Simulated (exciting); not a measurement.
Consider TlF, space group Fm-3m.

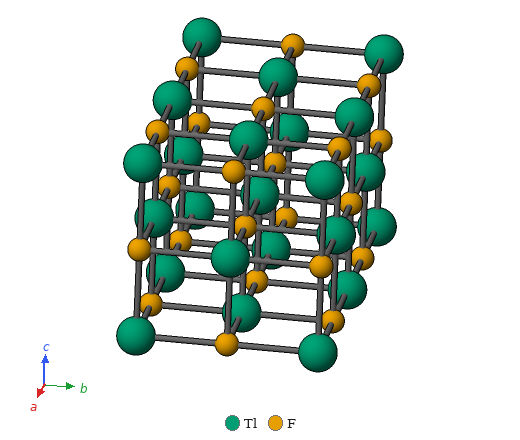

The structure (thallium teal, fluorine orange). 2×1×1 conventional cells are drawn. Some periodic images of atoms are drawn too.

```
Tl F
1.0
     0.00000    2.77412    2.77412
     2.77412    0.00000    2.77412
     2.77412    2.77412    0.00000
Tl F
1 1
Cartesian
  0.0000 0.0000 0.0000
  2.7741 2.7741 2.7741
```

Absorber: atom 1, with 6 F at 2.77 Å (octahedral, site symmetry m-3m). Method: exciting, all-electron LAPW+lo, LDA, exchange and screened direct term (singlet BSE), 4×4×4 shifted k points, 17 conduction bands, |G+q| up to 3 bohr⁻¹ (2 in the exchange term), full RPA screening with nempty = 39, Lorentzian half width 2.83 eV.

Predict the Tl L₃ near-edge structure at this level.

Bound core exciton? No bright one: the first bright state (over 5 % of the brightest) lies at 1.47 eV from the Kohn–Sham onset and at 1.12 eV from the lowest bare transition of its own mesh; weaker or dark states reach down to -0.56 eV. Maxima (height): 11.2 eV (1.00) and 20.7 eV (0.69).

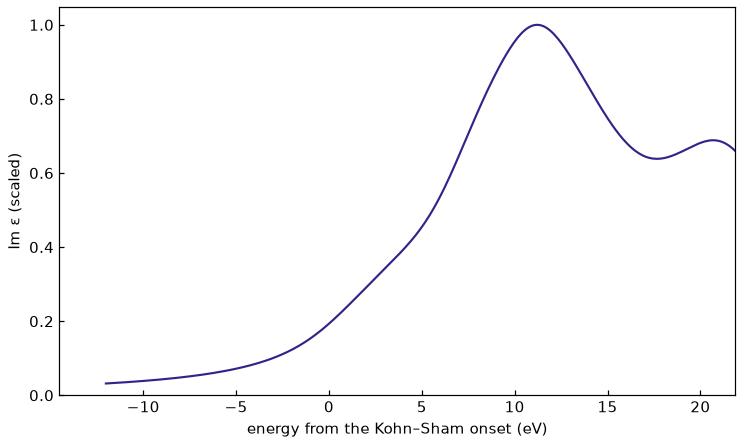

Energy from the Kohn–Sham onset, core level to the lowest empty state found on the meshes used; Im ε in relative units.

A mesh of 64 points doesn't converge binding energies, and fine structure above the first lines is partly noise of the mesh. Exchange and the short-range direct term aren't converged in the kernel cutoff. The zero comes from the unshifted 4×4×4 ground-state mesh; it is exact only where the band minimum lies on that mesh. The conduction states carry no spin here, so the exchange coupling to the spinor core hole is only partly held. This core level is treated alone, with no coupling to its spin–orbit partner. The structure is a Materials Project entry, computed there, and may be a hypothetical form.

Wall times in the study that this comes from, which may hold more runs than are used here (exciting, LDA, LAPW, TlF, 2 atoms, k-mesh 4×4×4), all on 4 MPI ranks of Arm Neoverse V1, shared host:

| run | empty bands | runs | wall time |
| --- | --- | --- | --- |
| SCF | – | 2 | 20 s each |
| core-level BSE | 17 | 1 | 8.8 min |

Each time is that of one step. Some steps read the files of earlier runs, which need not all be listed here.

[Banner, clock and machine lines of the logs are left out without a mark of their own.]

[Logs are printed without paths, hosts, clocks, repeated set-up lines and the standing remarks that a program may print on its own settings, such as how far it seeks lower states.]

[Hosts, paths, dates, database ids (printed as entryN), source tags and the programs' standing remarks are cut or masked in the printed files.]
